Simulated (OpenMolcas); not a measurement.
## Run report: V²⁺, multiconfigurational calculation

- system: V²⁺, among 3 point charges of −2 e at 1.86 Å, trigonal planar (D3h), whose field is part of the energies.
- method: state-averaged CASSCF, active space 3 electrons in the shell 3d, basis ANO-RCC-VDZP, DKH2 scalar Hamiltonian, spin-orbit coupling by RASSI with atomic mean-field integrals (OpenMolcas)

**The input**
```
&GATEWAY
Coord
1

V 0.0 0.0 0.0
Basis=ANO-RCC-VDZP
Group=NoSym
NoMove
AngMom=0.0 0.0 0.0
AMFI
XField
3 Angstrom 0
1.860000 0.000000 0.000000 -2.000000
-0.930000 1.610807 0.000000 -2.000000
-0.930000 -1.610807 0.000000 -2.000000
&SEWARD
&RASSCF
FileOrb=start.orb
Symmetry=1
Spin=4
nActEl=3 0 0
Inactive=9
Ras2=5
CIRoot=10 10 1
SDav=10
CIMx=300
Iter=120 100
PrWF=0.3
OrbListing=Nothing
MaxOrb=0
SupSym
1
10 10 11 12 13 14 23 24 25 26 27
>>> COPY $Project.JobIph JOB001
&RASSCF
FileOrb=start.orb
Symmetry=1
Spin=2
nActEl=3 0 0
Inactive=9
Ras2=5
CIRoot=40 40 1
SDav=40
CIMx=300
Iter=120 100
PrWF=0.3
OrbListing=Nothing
MaxOrb=0
SupSym
1
10 10 11 12 13 14 23 24 25 26 27
>>> COPY $Project.JobIph JOB002
&RASSI
NrOfJobIphs=2 10 40
1 2 3 4 5 6 7 8 9 10
1 2 3 4 5 6 7 8 9 10 11 12 13 14 15 16 17 18 19 20 21 22 23 24 25 26 27
28 29 30 31 32 33 34 35 36 37 38 39 40
IphNames
JOB001
JOB002
EJob
SpinOrbit
DIPRint=1.0
SOCoupling=1000.0
Subsets=2
Property=9
'ANGMOM' 1 'ANGMOM' 2 'ANGMOM' 3 'MLTPL  1' 1 'MLTPL  1' 2 'MLTPL  1' 3
'AMFI' 1 'AMFI' 2 'AMFI' 3
SOProperty=3
'ANGMOM' 1 'ANGMOM' 2 'ANGMOM' 3
```

The file start.orb holds starting orbitals from an earlier step. A driver script formed the levels outside the program, from RASSI's spin-orbit matrix and the active-space energies, averaged over the components of each term or state.

Hardware: 1 thread of Arm Neoverse V1, 24 GiB of memory available, shared host.

Run as:
```bash
OMP_NUM_THREADS=1 MOLCAS_MEM=1689 MOLCAS_PROJECT=a pymolcas a.inp > a.log  # once for each step of the input, in one work folder
```

**Output (extracts)**
```
--- SEWARD ---
Basis set label: V.ANO-RCC...5S4P2D1F.

      Electronic valence basis set:
      ------------------
      Associated Effective Charge  23.000000 au
      Associated Actual Charge     23.000000 au
      Nuclear Model: Point charge

      Shell  nPrim  nBasis  Cartesian Spherical Contaminant
         s      21       5        X
         p      15       4        X
         d      10       2                 X
         f       6       1                 X
                  Relativistic Douglas-Kroll-Hess integrals:
                    - DKH order of Hamiltonian: 2
                    - DKH order of Properties : 0
                  Atomic mean-field integrals
--- RASSCF ---
Wave function specifications:
      -----------------------------

      Number of closed shell electrons          18
      Number of electrons in active shells       3
      Max number of holes in RAS1 space          0
      Max nr of electrons in RAS3 space          0
      Number of inactive orbitals                9
      Number of active orbitals                  5
      Number of secondary orbitals              20
      Spin quantum number                      1.5
      State symmetry                             1
Orbital specifications:
      -----------------------

      Symmetry species                           1
                                                 a
      Frozen orbitals                            0
      Inactive orbitals                          9
      Active orbitals                            5
      RAS1 orbitals                              0
      RAS2 orbitals                              5
      RAS3 orbitals                              0
      Secondary orbitals                        20
      Deleted orbitals                           0
      Number of basis functions                 34
      Number of CSFs                            10
      Number of root(s) required                10
      Iter CI   SX   CI       RASSCF       Energy    max ROT     max BLB   max BLB  Level Ln srch  Step   QN
          iter iter root      energy       change     param      element    value   shift minimum  type update
 Nr of preliminary CI iterations:   1
        1   1    6    0  -950.78486875    0.00E+00  -1.87E-01*   8  21 1 -1.45E-01*  0.00   0.00    SX    NO
        2   1    7    0  -950.81421010   -2.93E-02*  1.09E-01*   9  22 1  1.31E-01*  0.07   0.00    SX    NO
        3   1    6    0  -950.81968307   -5.47E-03* -8.25E-02    8  21 1 -8.09E-02*  0.00   0.00    SX    NO
        4   1    6    0  -950.82280427   -3.12E-03*  6.57E-02    9  22 1  6.61E-02*  0.04   0.00    SX    NO
        5   1    6    0  -950.82425883   -1.45E-03* -2.65E-02    8  21 1 -5.19E-02*  0.00   0.55    LS   YES
        6   1    5    0  -950.82753286   -3.27E-03*  4.32E-03    8  21 1 -4.33E-03*  0.00   1.12    QN   YES
        7   1    4    0  -950.82757381   -4.09E-05*  2.06E-04    9  22 1  5.04E-04*  0.00   0.95    QN   YES
        8   1    3    0  -950.82757396   -1.57E-07* -1.05E-05    9  22 1  4.84E-05   0.00   1.03    QN   YES
        9   1    3    0  -950.82757396   -1.06E-09  -2.17E-06    9  22 1  5.44E-06   0.00   1.14    QN   YES
      Convergence after  9 iterations
       10   1    3    0  -950.82757396   -2.11E-11  -2.17E-06    8  21 1 -2.89E-07   0.00   1.14    QN   YES
      Natural orbitals and occupation numbers for root  1
      sym 1:   0.946814   0.053186   1.000000   0.946814   0.053186
      Natural orbitals and occupation numbers for root  2
      sym 1:   0.500000   0.500000   1.000000   0.500000   0.500000
      Natural orbitals and occupation numbers for root  3
      sym 1:   0.500000   0.500000   1.000000   0.500000   0.500000
::    RASSCF root number  1 Total energy:   -950.88435637
::    RASSCF root number  2 Total energy:   -950.86260280
::    RASSCF root number  3 Total energy:   -950.86260280
::    RASSCF root number  4 Total energy:   -950.86146591
::    RASSCF root number  5 Total energy:   -950.86146590
::    RASSCF root number  6 Total energy:   -950.84669376
::    RASSCF root number  7 Total energy:   -950.84669376
::    RASSCF root number  8 Total energy:   -950.76923822
::    RASSCF root number  9 Total energy:   -950.74031006
::    RASSCF root number 10 Total energy:   -950.74031005
--- RASSCF ---
Wave function specifications:
      -----------------------------

      Number of closed shell electrons          18
      Number of electrons in active shells       3
      Max number of holes in RAS1 space          0
      Max nr of electrons in RAS3 space          0
      Number of inactive orbitals                9
      Number of active orbitals                  5
      Number of secondary orbitals              20
      Spin quantum number                      0.5
      State symmetry                             1
Orbital specifications:
      -----------------------

      Symmetry species                           1
                                                 a
      Frozen orbitals                            0
      Inactive orbitals                          9
      Active orbitals                            5
      RAS1 orbitals                              0
      RAS2 orbitals                              5
      RAS3 orbitals                              0
      Secondary orbitals                        20
      Deleted orbitals                           0
      Number of basis functions                 34
      Number of CSFs                            40
      Number of root(s) required                40
      Iter CI   SX   CI       RASSCF       Energy    max ROT     max BLB   max BLB  Level Ln srch  Step   QN
          iter iter root      energy       change     param      element    value   shift minimum  type update
 Nr of preliminary CI iterations:   1
        1   1    4    0  -950.73386435    0.00E+00   3.45E-02   12  25 1 -1.16E-02*  0.00   0.00    SX    NO
        2   1    6    0  -950.73446264   -5.98E-04*  2.39E-02    7  22 1 -2.54E-02*  0.00   0.00    SX    NO
        3   1    6    0  -950.73462010   -1.57E-04* -2.22E-02    7  22 1  1.93E-02*  0.00   0.00    SX    NO
        4   1    6    0  -950.73469600   -7.59E-05* -1.98E-02    7  22 1 -1.78E-02*  0.00   0.00    SX    NO
        5   1    6    0  -950.73478859   -9.26E-05* -8.91E-03    7  22 1  1.58E-02*  0.00   0.53    LS   YES
        6   1    5    0  -950.73509485   -3.06E-04*  2.67E-04    9  21 1  7.37E-04*  0.00   1.04    QN   YES
        7   1    4    0  -950.73509528   -4.32E-07* -5.72E-06    9  21 1  2.51E-05   0.00   1.02    QN   YES
        8   1    3    0  -950.73509528   -4.12E-10   1.02E-06    8  20 1  1.68E-06   0.00   1.05    QN   YES
      Convergence after  8 iterations
        9   1    3    0  -950.73509528   -3.41E-12   1.02E-06    7  19 1 -7.59E-08   0.00   1.05    QN   YES
      Natural orbitals and occupation numbers for root  1
      sym 1:   0.067099   0.040702   0.047643   1.870749   0.973808
      Natural orbitals and occupation numbers for root  2
      sym 1:   0.040702   0.047643   0.067099   0.973808   1.870749
      Natural orbitals and occupation numbers for root  3
      sym 1:   0.044959   0.044959   0.945431   0.982325   0.982325
::    RASSCF root number  1 Total energy:   -950.83356793
::    RASSCF root number  2 Total energy:   -950.83356793
::    RASSCF root number  3 Total energy:   -950.82810072
::    RASSCF root number  4 Total energy:   -950.82041926
::    RASSCF root number  5 Total energy:   -950.82041925
::    RASSCF root number  6 Total energy:   -950.81742569
::    RASSCF root number  7 Total energy:   -950.81123459
::    RASSCF root number  8 Total energy:   -950.81123459
::    RASSCF root number  9 Total energy:   -950.79286931
::    RASSCF root number 10 Total energy:   -950.79286931
::    RASSCF root number 11 Total energy:   -950.79266570
::    RASSCF root number 12 Total energy:   -950.79266570
::    RASSCF root number 13 Total energy:   -950.78999440
::    RASSCF root number 14 Total energy:   -950.78999440
::    RASSCF root number 15 Total energy:   -950.78463450
::    RASSCF root number 16 Total energy:   -950.78463450
::    RASSCF root number 17 Total energy:   -950.77271019
::    RASSCF root number 18 Total energy:   -950.77271019
::    RASSCF root number 19 Total energy:   -950.76698975
::    RASSCF root number 20 Total energy:   -950.76238260
::    RASSCF root number 21 Total energy:   -950.76238260
::    RASSCF root number 22 Total energy:   -950.74613419
::    RASSCF root number 23 Total energy:   -950.74613418
::    RASSCF root number 24 Total energy:   -950.73973510
::    RASSCF root number 25 Total energy:   -950.70933240
::    RASSCF root number 26 Total energy:   -950.70933239
::    RASSCF root number 27 Total energy:   -950.70718902
::    RASSCF root number 28 Total energy:   -950.70718902
::    RASSCF root number 29 Total energy:   -950.70110971
::    RASSCF root number 30 Total energy:   -950.70110971
--- RASSI ---
SPIN-FREE ENERGIES:
  (Shifted by EMIN (a.u.) =       -950.8843563665)

 SF State       Relative EMIN(au)   Rel lowest level(eV)    D:o, cm**(-1)      L_eff

     1             0.0000000000        0.0000000000              0.0000         2.0
     2             0.0217535674        0.5919447256           4774.3562         3.0
     3             0.0217535674        0.5919447256           4774.3562         3.0
     4             0.0228904518        0.6228809260           5023.8735         3.0
     5             0.0228904628        0.6228812245           5023.8759         3.0
     6             0.0376626024        1.0248516201           8265.9858         2.8
     7             0.0376626045        1.0248516790           8265.9862         2.8
    11             0.0507884332        1.3820236728          11146.7727         3.9
    12             0.0507884340        1.3820236947          11146.7728         3.9
    13             0.0562556473        1.5307941466          12346.6874         4.7
    14             0.0639371112        1.7398174273          14032.5739         3.7
    15             0.0639371120        1.7398174512          14032.5741         3.7
    16             0.0669306798        1.8212765801          14689.5863         3.8
    17             0.0731217722        1.9897447862          16048.3740         3.9
    18             0.0731217742        1.9897448401          16048.3744         3.9
    19             0.0914870586        2.4894896880          20079.0885         4.0
    20             0.0914870593        2.4894897072          20079.0886         4.0
    21             0.0916906646        2.4950300889          20123.7748         4.3
    22             0.0916906646        2.4950300889          20123.7748         4.3
    23             0.0943619677        2.5677199507          20710.0581         4.3
    24             0.0943619677        2.5677199507          20710.0581         4.3
    25             0.0997218672        2.7135702463          21886.4200         2.6
    26             0.0997218672        2.7135702463          21886.4200         2.6
    27             0.1116461800        3.0380473270          24503.5042         3.7
    28             0.1116461800        3.0380473270          24503.5042         3.7
     8             0.1151181465        3.1325243479          25265.5128         2.3
    29             0.1173666134        3.1937082502          25758.9942         1.9
    30             0.1219737626        3.3190751652          26770.1466         4.6
    31             0.1219737626        3.3190751652          26770.1466         4.6
    32             0.1382221812        3.7612171617          30336.2623         2.7
    33             0.1382221825        3.7612171953          30336.2625         2.7
     9             0.1440463102        3.9196997834          31614.5108         1.4
    10             0.1440463134        3.9196998718          31614.5115         1.4
    34             0.1446212664        3.9353451403          31740.6991         2.0
    35             0.1750239680        4.7626447963          38413.3209         2.9
    36             0.1750239751        4.7626449882          38413.3224         2.9
    37             0.1771673480        4.8209691360          38883.7384         4.7
    38             0.1771673480        4.8209691360          38883.7384         4.7
    39             0.1832466541        4.9863954839          40217.9919         5.0
    40             0.1832466541        4.9863954839          40217.9919         5.0
Eigenvalues of complex Hamiltonian:
   -----------------------------------
  (Shifted by EMIN (a.u.) =       -950.8843563665)

 SO State       Relative EMIN(au)   Rel lowest level(eV)    D:o, cm**(-1)     J-value

     1            -0.0000369706        0.0000000000              0.0000         2.3
     2            -0.0000369706        0.0000000000              0.0000         2.3
     3            -0.0000354215        0.0000421552              0.3400         2.6
     4            -0.0000354215        0.0000421552              0.3400         2.6
     5             0.0203054641        0.5535458477           4464.6484         1.3
     6             0.0203054641        0.5535458477           4464.6484         1.3
     7             0.0211161983        0.5756070494           4642.5839         1.6
     8             0.0211161983        0.5756070494           4642.5839         1.6
     9             0.0219278788        0.5976940005           4820.7272         2.5
    10             0.0219278788        0.5976940005           4820.7272         2.5
    11             0.0220055014        0.5998062206           4837.7634         1.7
    12             0.0220055014        0.5998062206           4837.7634         1.7
    13             0.0226629497        0.6176962990           4982.0566         3.1
    14             0.0226629497        0.6176962990           4982.0566         3.1
    15             0.0230138600        0.6272450554           5059.0726         1.7
    16             0.0230138600        0.6272450554           5059.0726         1.7
    17             0.0233382104        0.6360710800           5130.2592         3.2
    18             0.0233382104        0.6360710800           5130.2592         3.2
    19             0.0239426083        0.6525175842           5262.9092         2.9
    20             0.0239426083        0.6525175842           5262.9092         2.9
    21             0.0371230348        1.0111752614           8155.6785         2.9
    22             0.0371230348        1.0111752614           8155.6785         2.9
    23             0.0374997079        1.0214250570           8238.3487         3.2
    24             0.0374997079        1.0214250570           8238.3487         3.2
    25             0.0378548600        1.0310892399           8316.2956         3.2
    26             0.0378548600        1.0310892399           8316.2956         3.2
    27             0.0381884379        1.0401663563           8389.5074         2.9
    28             0.0381884379        1.0401663563           8389.5074         2.9
    29             0.0503837886        1.3720187540          11066.0775         3.8
    30             0.0503837886        1.3720187540          11066.0775         3.8
    31             0.0511132741        1.3918690660          11226.1811         3.9
    32             0.0511132741        1.3918690660          11226.1811         3.9
    33             0.0562109010        1.5305825601          12344.9809         4.7
    34             0.0562109010        1.5305825601          12344.9809         4.7
    35             0.0638742685        1.7391134119          14026.8956         3.4
    36             0.0638742685        1.7391134119          14026.8956         3.4
    37             0.0639850893        1.7421290019          14051.2180         3.3
    38             0.0639850893        1.7421290019          14051.2180         3.3
    39             0.0670175612        1.8246467654          14716.7687         3.9
    40             0.0670175612        1.8246467654          14716.7687         3.9
    41             0.0727026189        1.9793450664          15964.4946         3.9
Weights of the five most important spin-orbit-free states for each spin-orbit state.

 SO State  Total energy (au)           Spin-free states, spin, and weights
 -------------------------------------------------------------------------------------------------------
    1        -0.000037       1 1.5  0.9993    6 1.5  0.0001    7 1.5  0.0001   11 0.5  0.0001   12 0.5  0.0001
    2        -0.000037       1 1.5  0.9993    6 1.5  0.0001    7 1.5  0.0001   11 0.5  0.0001   12 0.5  0.0001
    3        -0.000035       1 1.5  0.9992    7 1.5  0.0003    6 1.5  0.0003   16 0.5  0.0000   12 0.5  0.0000
    4        -0.000035       1 1.5  0.9992    7 1.5  0.0003    6 1.5  0.0003   16 0.5  0.0000   12 0.5  0.0000
    5         0.020305       2 1.5  0.4707    3 1.5  0.4707    4 1.5  0.0289    5 1.5  0.0289   14 0.5  0.0002
    6         0.020305       2 1.5  0.4707    3 1.5  0.4707    4 1.5  0.0289    5 1.5  0.0289   14 0.5  0.0002
    7         0.021116       2 1.5  0.4561    3 1.5  0.4561    4 1.5  0.0436    5 1.5  0.0436   15 0.5  0.0001
    8         0.021116       2 1.5  0.4561    3 1.5  0.4561    4 1.5  0.0436    5 1.5  0.0436   15 0.5  0.0001
    9         0.021928       4 1.5  0.4987    5 1.5  0.4987    7 1.5  0.0009    6 1.5  0.0009   12 0.5  0.0003
   10         0.021928       4 1.5  0.4987    5 1.5  0.4987    7 1.5  0.0009    6 1.5  0.0009   12 0.5  0.0003
   11         0.022006       3 1.5  0.4581    2 1.5  0.4581    5 1.5  0.0419    4 1.5  0.0419   21 0.5  0.0000
   12         0.022006       3 1.5  0.4581    2 1.5  0.4581    5 1.5  0.0419    4 1.5  0.0419   21 0.5  0.0000
```

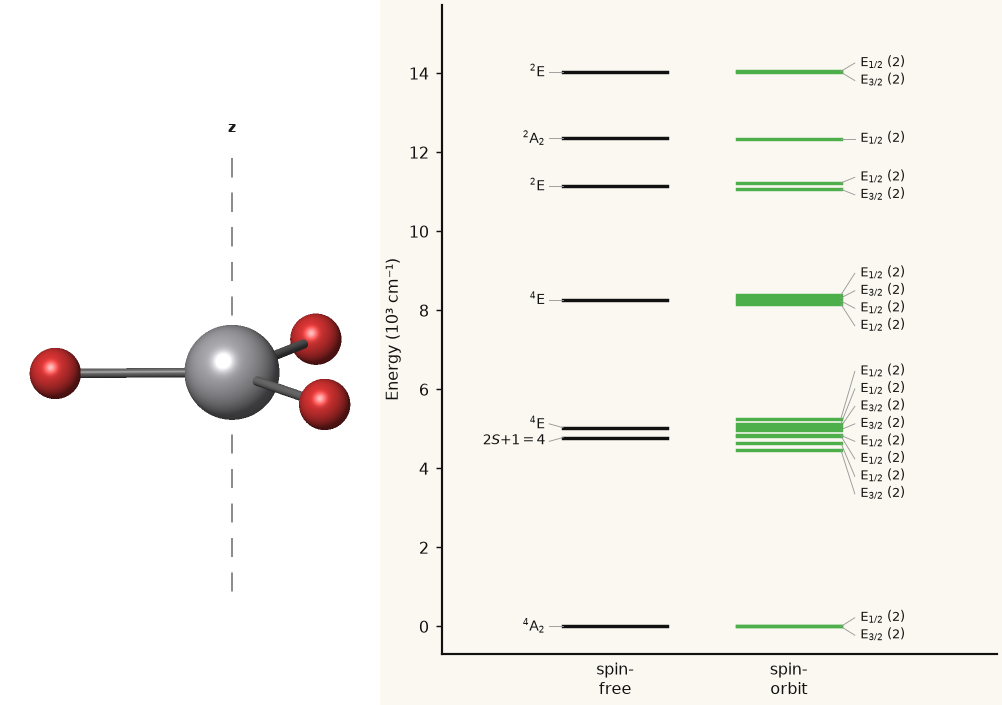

**Figure 1.** V²⁺ (3d³) among 3 point charges of −2 e at 1.86 Å, arranged as: trigonal planar (D3h), with its levels. Labels give the representation in O, Td, D4 or D3 as the site allows (double group for half-integer spin) where it could be assigned and, in brackets, the degeneracy; spin-free states, where drawn, share the zero of the spin-orbit levels. The ground level is E₃/₂, a Kramers doublet, 100 % from states of spin multiplicity 4. Its principal g values are 0.00, 0.00 and 6.01, easy-axis. The next level lies at 0.34 cm⁻¹ (E₁/₂). The lowest spin-free state is ⁴A₂; of the same spin there follow at 5,020 cm⁻¹ (⁴E) and 8,270 cm⁻¹ (⁴E) above it.

**Results in brief**

```
                                 quantity               value
                                  outcome           converged
      energy of the lowest spin-free term  −950.88436 hartree
    energy of the lowest spin-orbit level  −950.88439 hartree
largest spread among components of a term            0.0 cm⁻¹
                                wall time                11 s
```

**Remarks**

Without dynamic correlation the splittings between terms come out too large, often by 20 to 50 %. Limits: point charges lack covalency, field too small at true ligand charges.
